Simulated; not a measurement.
# C (Fd-3m): phonon calculation by linear response

What are the phonon frequencies of C (Fd-3m)? Wanted for C (Fd-3m): a phonon calculation by linear response.

All numbers are computed with an electronic-structure code, driven from Python. Level of theory: DFT LDA, plane waves, PAW.

**What was measured.**

From “Fermi level pinning by defects can explain the large reported carbon 1s binding energy variations in diamond”, 2019, arxiv:1902.02958, for a bulk crystal of C: band gap 5.5 eV.

The runs below are set against these values where they give the same quantity.

## Step 1: Starting point

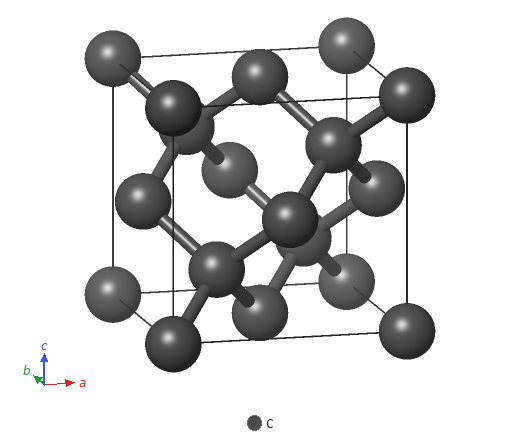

The structure that the script starts from, seen slightly off an axis (carbon dark grey). The cell is the conventional one. Atoms on cell faces are repeated.

Input file POSCAR_c:

```text
C
1.0
   0.00000000    1.78337000    1.78337000
   1.78337000    0.00000000    1.78337000
   1.78337000    1.78337000    0.00000000
C
2
Direct
   0.00000000    0.00000000    0.00000000
   0.25000000    0.25000000    0.25000000
```

## Step 2: Script

dfpt_c.py

```python
"""DFPT phonons of C."""

from pathlib import Path
import warnings

import dft as az
from ase.io import read
import numpy as np

warnings.simplefilter("ignore", az.DeckWarning)

atoms = read("POSCAR_c", format="vasp")
crystal = az.Crystal.from_ase(atoms)

job = (
    crystal.calculation()
    .functional(az.Functional.LDA)
    .pseudopotentials("paw")
    .basis(38 * az.Ry)
    .occupations(az.OccupationsMethod.FIXED)
    .kpoints(10, 10, 10)
    .phonons("dfpt", points=[(0, 0, 0), (0.5, 0, 0), (0.5, 0.5, 0.5)])
)
result = job.run(runs_dir="runs")
ph = result.phonons

for q in ph.qpoints:
    thz = np.asarray(q.omega_inv_cm) / 33.35641
    print("q = ({:.2f}, {:.2f}, {:.2f})".format(*q.q_frac), np.round(thz, 2) + 0.0, "THz")
```

## Step 3: What the engine is handed

The package turns the script's settings into the engine's input:

```yaml
crystal:
  lattice:
    - [0.0, 1.78337, 1.78337]
    - [1.78337, 0.0, 1.78337]
    - [1.78337, 1.78337, 0.0]
  atoms:
    - { symbol: C, position: [0.0, 0.0, 0.0] }
    - { symbol: C, position: [0.25, 0.25, 0.25] }
basis:
  ecutwfc: 517.016338673772
kpoints:
  mp_grid:
    grid: [10, 10, 10]
hamiltonian:
  xc: lda
  pseudopotentials:
    kind: paw
scf:
  occupations:
    method: fixed
phonons:
  method: dfpt
  qpoints:
    - [0.0, 0.0, 0.0]
    - [0.5, 0.0, 0.0]
    - [0.5, 0.5, 0.5]
```

## Step 4: Launch

Run with:

```bash
> python dfpt_c.py
```

Log:

```text
q = (0.00, 0.00, 0.00) [ 0.    0.    0.   38.51 38.51 38.51] THz
q = (0.50, 0.00, 0.00) [16.41 16.41 30.9  35.61 35.61 37.3 ] THz
q = (0.50, 0.50, 0.50) [16.41 16.41 30.9  35.61 35.61 37.3 ] THz
```

It took 8.1 s on 1 thread of Arm Neoverse V1, shared host; peak memory 0.48 GiB.

## Step 5: Size and end state of the run

The report of the run holds:

```tsv
item	value
SCF cycles in all	6
k-points solved	47
plane waves	307
bands	8
valence electrons	8
free energy (eV)	-485.98014
Fermi level (eV)	13.058
lowest empty less highest filled level on the mesh, by band count (eV)	4.143
```

## Step 6: Phonon frequencies

Frequencies in cm⁻¹ (negative: imaginary):

| q | frequencies |
| --- | --- |
| 0.000 0.000 0.000 | 0 0 0 1285 1285 1285 |
| 0.500 0.000 0.000 | 547 547 1031 1188 1188 1244 |
| 0.500 0.500 0.500 | 547 547 1031 1188 1188 1244 |

## Step 7: Outcome

| quantity | value |
| --- | --- |
| free energy | -485.9801 eV (-242.9901 eV/atom) |
| gap on the mesh | 4.14 eV |
| highest frequency | 1285 cm⁻¹ |
| imaginary modes at these points | none |

What this shows: All modes computed here are real. The highest lies at 1285 cm⁻¹ (38.5 THz). On the mesh the gap is 4.14 eV; the true edges may lie between its points. A measured gap of C is 5.5 eV (quoted in “Fermi level pinning by defects can explain the large reported carbon 1s binding energy variations in diamond”, 2019, arxiv:1902.02958); the calculated 4.14 eV misses it by -24.7 %. 2 values of this kind are on record in papers (5.47 to 5.5 eV); this one was drawn at random among those near their median. Semilocal functionals underestimate gaps, which is the main cause of such a shortfall; excitons and temperature, left out, lower measured gaps and so can't explain it. The cell isn't relaxed first, so the values belong to this volume. The structure is taken as given; imaginary modes can come from an unrelaxed or unstable start.
